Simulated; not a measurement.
# C₂H₅AlBNO: one molecule under many settings, part 2 of 2

Gaussian basis; the settings change from run to run.

### Step 7. RPA/def2-mTZVP

Options: multiplicity 3, atoms shaken by 0.15 Å, density fitting with def2-universal-jkfit.

Contents of in.yaml:

```yaml
crystal:
  periodic: [false, false, false]
  atoms:
    - {symbol: C, position_ang: [-2.825218, 0.260066, 1.880776]}
    - {symbol: N, position_ang: [-1.958920, -0.184014, 1.377745]}
    - {symbol: Al, position_ang: [-0.707059, -0.191218, 0.453607]}
    - {symbol: O, position_ang: [0.718460, 0.999946, -0.219223]}
    - {symbol: B, position_ang: [1.228918, 0.117808, -0.935071]}
    - {symbol: C, position_ang: [2.488904, -0.334643, -1.432661]}
    - {symbol: H, position_ang: [-3.869384, 0.686103, 1.415520]}
    - {symbol: H, position_ang: [-2.999523, -0.146269, 2.808367]}
    - {symbol: H, position_ang: [3.162517, -0.700327, -1.221814]}
    - {symbol: H, position_ang: [2.975413, 0.554887, -1.671783]}
    - {symbol: H, position_ang: [2.358701, -0.582891, -2.577227]}
basis:
  gaussian: {orbitals: def2-mTZVP, fitting: {mean_field: def2-universal-jkfit}}
magnetization: {spin_polarized: true, initial_magnetization: 2}
hamiltonian: {xc: {name: HF}}
correlation: {method: rpa}
```

Command:

```bash
dft run in.yaml --threads 4 --pin off --events-out ev --progress --plain --max-ram 10444MiB
```

Output (excerpt; [...] marks lines left out):

```text
Functional definition: HF
  name "HF"
  cite "Fock, Z. Phys. 61, 126 (1930) doi:10.1007/BF01340294"
  parent pbe
[...]
597 factors; integrals over basis functions are off by at most 8.8e-1 eV
[...]
mean field -12907.80681993 eV, -474.3531514069 hartree, gradient 4.6e-6 eV, S^2 2.010248; 11 other end points of the search recorded, 0 dependent functions left out
10 core orbitals not correlated: weight in the atoms' cores, before any rotation towards them, 1.000 or more for the frozen orbitals, at most 0.000 for the correlated occupied ones
reference -12907.80681993 eV, -474.3531514069 hartree; 16, 14 occupied and 111, 113 virtual orbitals, 597 factors
Total energy: -12930.13929926 eV, -475.1738548844 hartree
```

It took 11 s on 4 threads of Arm Neoverse V2, shared host; peak memory 0.25 GiB.

⟨S²⟩ 2.010.

### Step 8. r2SCAN0/aug-cc-pVTZ

This run has multiplicity 3, coordinates scaled by 0.92, D3(BJ) dispersion.

Contents of in.yaml:

```yaml
crystal:
  periodic: [false, false, false]
  atoms:
    - {symbol: C, position_ang: [-2.726772, 0.188887, 1.776619]}
    - {symbol: N, position_ang: [-1.781201, 0.023282, 1.153337]}
    - {symbol: Al, position_ang: [-0.489158, -0.335271, 0.279875]}
    - {symbol: O, position_ang: [0.509215, 0.927407, -0.205064]}
    - {symbol: B, position_ang: [1.075807, -0.033983, -0.685957]}
    - {symbol: C, position_ang: [2.240706, -0.284471, -1.465133]}
    - {symbol: H, position_ang: [-3.633084, 0.357122, 1.356530]}
    - {symbol: H, position_ang: [-2.718483, 0.184106, 2.789590]}
    - {symbol: H, position_ang: [2.853741, -0.921166, -0.985035]}
    - {symbol: H, position_ang: [2.739440, 0.567462, -1.662021]}
    - {symbol: H, position_ang: [1.989955, -0.725723, -2.333790]}
basis:
  gaussian: {orbitals: aug-cc-pVTZ}
magnetization: {spin_polarized: true, initial_magnetization: 2}
hamiltonian: {xc: {name: r2SCAN0}, dispersion: d3bj}
```

Launched as before.

Output (excerpt; [...] marks lines left out):

```text
Warning: the engine holds no damping parameters fitted to this dispersion correction and functional, so the run takes those fitted to r2scan0 beside the three-body term, which d3bj leaves out (hamiltonian.dispersion, under Limitations)
Functional definition: r2SCAN0
  name "r2SCAN0"
  cite "Bursch, Neugebauer, Ehlert & Grimme, J. Chem. Phys. 156, 134105 (2022) doi:10.1063/5.0086040"
  cite "Furness, Kaplan, Ning, Perdew & Sun, J. Phys. Chem. Lett. 11, 8208 (2020) doi:10.1021/acs.jpclett.0c02405"
  cite "Furness, Kaplan, Ning, Perdew & Sun, J. Phys. Chem. Lett. 11, 9248 (2020) doi:10.1021/acs.jpclett.0c03077"
  parent r2scan
[...]
1728 factors; their error is unknown
[...]
mean field -12959.05458501 eV, -476.2364720364 hartree, gradient 9.0e-6 eV, S^2 2.015726; 2 other end points of the search recorded, 0 dependent functions left out
reference -12959.05462423 eV, -476.2364734777 hartree; 26, 24 occupied and 369, 371 virtual orbitals, 1728 factors
Total energy: -12959.12325144 eV, -476.2389954811 hartree
```

Run time: 85 s. Hardware: 4 threads of Arm Neoverse V2, shared host; peak memory 2.6 GiB.

⟨S²⟩ 2.016.

### Step 9. r2SCAN0/pcseg-2

Set apart from the defaults: multiplicity 3, restricted open-shell orbitals, D3(BJ) with three-body dispersion, the search for lower states set to full.

Contents of in.yaml:

```yaml
crystal:
  periodic: [false, false, false]
  atoms:
    - {symbol: C, position_ang: [-2.963883, 0.205312, 1.931107]}
    - {symbol: N, position_ang: [-1.936088, 0.025307, 1.253628]}
    - {symbol: Al, position_ang: [-0.531694, -0.364425, 0.304211]}
    - {symbol: O, position_ang: [0.553495, 1.008051, -0.222896]}
    - {symbol: B, position_ang: [1.169356, -0.036938, -0.745606]}
    - {symbol: C, position_ang: [2.435550, -0.309208, -1.592536]}
    - {symbol: H, position_ang: [-3.949004, 0.388176, 1.474490]}
    - {symbol: H, position_ang: [-2.954872, 0.200115, 3.032163]}
    - {symbol: H, position_ang: [3.101893, -1.001267, -1.070690]}
    - {symbol: H, position_ang: [2.977653, 0.616807, -1.806544]}
    - {symbol: H, position_ang: [2.162994, -0.788829, -2.536729]}
basis:
  gaussian: {orbitals: pcseg-2}
magnetization: {spin_polarized: false, initial_magnetization: 2}
hamiltonian: {xc: {name: r2SCAN0}, dispersion: d3bjatm}
scf: {lower_state_search: full}
output: {forces: true}
```

Same command.

Output (excerpt; [...] marks lines left out):

```text
Functional definition: r2SCAN0
  name "r2SCAN0"
  cite "Bursch, Neugebauer, Ehlert & Grimme, J. Chem. Phys. 156, 134105 (2022) doi:10.1063/5.0086040"
  cite "Furness, Kaplan, Ning, Perdew & Sun, J. Phys. Chem. Lett. 11, 8208 (2020) doi:10.1021/acs.jpclett.0c02405"
  cite "Furness, Kaplan, Ning, Perdew & Sun, J. Phys. Chem. Lett. 11, 9248 (2020) doi:10.1021/acs.jpclett.0c03077"
  parent r2scan
[...]
1338 factors; their error is unknown
[...]
mean field -12961.79211415 eV, -476.3370743769 hartree, gradient 1.6e-5 eV, S^2 2.000000; 10 other end points of the search recorded, 0 dependent functions left out
[...]
reference -12961.79213761 eV, -476.3370752389 hartree; 26, 24 occupied and 228, 230 virtual orbitals, 1338 factors
Total energy: -12961.85759633 eV, -476.3394808026 hartree
Atom 0 at    -2.963883     0.205312     1.931107 Å, force    -0.301386     0.005852     0.194667 eV/Å
Atom 1 at    -1.936088     0.025307     1.253628 Å, force     0.317634     0.819692    -0.105679 eV/Å
Atom 2 at    -0.531694    -0.364425     0.304211 Å, force    -2.255746    -0.603780     1.373762 eV/Å
Atom 3 at     0.553495     1.008051    -0.222896 Å, force    -0.285836    -1.781040    -0.033692 eV/Å
Atom 4 at     1.169356    -0.036938    -0.745606 Å, force     2.273670     1.503313    -1.277917 eV/Å
Atom 5 at     2.435550    -0.309208    -1.592536 Å, force     0.153237     0.156942    -0.077481 eV/Å
Atom 6 at    -3.949004     0.388176     1.474490 Å, force     0.190876    -0.092452     0.087135 eV/Å
Atom 7 at    -2.954872     0.200115     3.032163 Å, force    -0.007168    -0.056465    -0.222887 eV/Å
Atom 8 at     3.101893    -1.001267    -1.070690 Å, force    -0.122580     0.122999    -0.100228 eV/Å
Atom 9 at     2.977653     0.616807    -1.806544 Å, force    -0.015245    -0.158223    -0.013055 eV/Å
Atom 10 at     2.162994    -0.788829    -2.536729 Å, force     0.052544     0.083161     0.175375 eV/Å
Dipole moment:     0.295305    -0.050053    -0.197923 e Å
```

Run time: 2.7 min. Hardware: 4 threads of Arm Neoverse V2, shared host; peak memory 1.1 GiB.

Largest force 3.010 eV/Å, dipole 1.72 D.

### Step 10. PBE0-DH/def2-TZVP

Options: multiplicity 3, atoms shaken by 0.03 Å, density fitting with def2-universal-jkfit, a grid of angular degree 11.

Contents of in.yaml:

```yaml
crystal:
  periodic: [false, false, false]
  atoms:
    - {symbol: C, position_ang: [-2.916103, 0.237921, 1.936322]}
    - {symbol: N, position_ang: [-1.952660, 0.029447, 1.270418]}
    - {symbol: Al, position_ang: [-0.568260, -0.357112, 0.286308]}
    - {symbol: O, position_ang: [0.546433, 1.019472, -0.224693]}
    - {symbol: B, position_ang: [1.161353, 0.005232, -0.738880]}
    - {symbol: C, position_ang: [2.431096, -0.304432, -1.615152]}
    - {symbol: H, position_ang: [-3.904174, 0.375071, 1.475339]}
    - {symbol: H, position_ang: [-2.941405, 0.201823, 2.996236]}
    - {symbol: H, position_ang: [3.092366, -0.955104, -1.087065]}
    - {symbol: H, position_ang: [3.005002, 0.665373, -1.872263]}
    - {symbol: H, position_ang: [2.147556, -0.783836, -2.493073]}
basis:
  gaussian: {orbitals: def2-TZVP, fitting: {mean_field: def2-universal-jkfit}, final_grid: {core_spheres: 5, valence_spheres: 4, degree: 11}}
magnetization: {spin_polarized: true, initial_magnetization: 2}
hamiltonian: {xc: {name: PBE0-DH}}
output: {forces: true}
```

Launched as before.

Output (excerpt; [...] marks lines left out):

```text
Functional definition: PBE0-DH
  name "PBE0-DH"
  cite "Brémond & Adamo, J. Chem. Phys. 135, 024106 (2011) doi:10.1063/1.3604569"
  cite "Perdew, Burke & Ernzerhof, Phys. Rev. Lett. 77, 3865 (1996) doi:10.1103/PhysRevLett.77.3865"
[...]
597 factors; integrals over basis functions are off by at most 8.8e-1 eV
[...]
mean field -12951.72992909 eV, -475.9672958963 hartree, gradient 1.8e-6 eV, S^2 2.011032; 3 other end points of the search recorded, 0 dependent functions left out
10 core orbitals not correlated: weight in the atoms' cores, before any rotation towards them, 1.000 or more for the frozen orbitals, at most 0.000 for the correlated occupied ones
reference -12951.72994871 eV, -475.9672966172 hartree; 16, 14 occupied and 196, 198 virtual orbitals, 597 factors
second order -29.74447885 eV of doubles, -0.00000000 eV of singles
[...]
Atom 1 at    -1.952660     0.029447     1.270418 Å, force     4.603976     0.157919    -2.632600 eV/Å
Atom 2 at    -0.568260    -0.357112     0.286308 Å, force    -1.963286    -0.706924     0.803707 eV/Å
Atom 3 at     0.546433     1.019472    -0.224693 Å, force    -0.996981    -0.472919     0.339538 eV/Å
Atom 4 at     1.161353     0.005232    -0.738880 Å, force     3.194980     0.090098    -1.486352 eV/Å
Atom 5 at     2.431096    -0.304432    -1.615152 Å, force     0.532114     3.165665     1.117847 eV/Å
Atom 6 at    -3.904174     0.375071     1.475339 Å, force    -0.159385     0.250931     0.067755 eV/Å
Atom 7 at    -2.941405     0.201823     2.996236 Å, force     0.090424     0.035481     1.417946 eV/Å
Atom 8 at     3.092366    -0.955104    -1.087065 Å, force     0.472453    -0.465619     0.423580 eV/Å
Atom 9 at     3.005002     0.665373    -1.872263 Å, force    -0.856192    -1.486625     0.306995 eV/Å
Atom 10 at     2.147556    -0.783836    -2.493073 Å, force    -0.498739    -0.858811    -1.698585 eV/Å
Dipole moment:     0.241450    -0.016478    -0.079402 e Å
```

It took 19 s on 4 threads of Arm Neoverse V2, shared host; peak memory 0.9 GiB.

Largest force 5.306 eV/Å, dipole 1.22 D, ⟨S²⟩ 2.011.

### Step 11. The runs in one table

```
               level  charge  multiplicity  geometry  functions  energy (eV)     time
   PBE0-DH/def2-SVPD       0             3   relaxed        167   -12946.024     32 s
rPW86-PBE/def2-TZVPP       0             1   relaxed        267   -12990.827    3.5 s
  r2SCANh/def2-TZVPP       1             2   relaxed        267   -12957.278     19 s
   SPW92/def2-mTZVPP      -1             2   relaxed        152   -12886.044    2.9 s
     SVWN5/def2-SVPD       0             3    shaken        167   -12874.820    4.3 s
      RPA/def2-mTZVP       0             3    shaken        137   -12930.139     11 s
 r2SCAN0/aug-cc-pVTZ       0             3    scaled        395   -12959.123     85 s
     r2SCAN0/pcseg-2       0             3   relaxed        254   -12961.858  2.7 min
   PBE0-DH/def2-TZVP       0             3    shaken        222   -12955.448     19 s
```

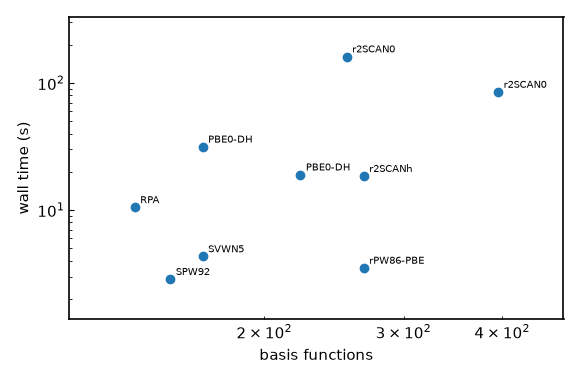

Wall time against the number of basis functions (shared host).

### Step 12. Results

This closing draws on all 2 parts.

```
quantity                     value
    runs                         9
quickest  SPW92/def2-mTZVPP, 2.9 s
 slowest  r2SCAN0/pcseg-2, 2.7 min
```

In words: The runs differ in state or geometry as well as level, so their energies can't be set against each other. Run time spans a factor of 56, from SPW92/def2-mTZVPP to r2SCAN0/pcseg-2. The jobs differ in tasks and options as well as level. At the PBE0-D4/def2-TZVP geometry and in the same state, the sound runs without point charges leave forces up to 0.72 eV/Å (rPW86-PBE/def2-TZVPP).
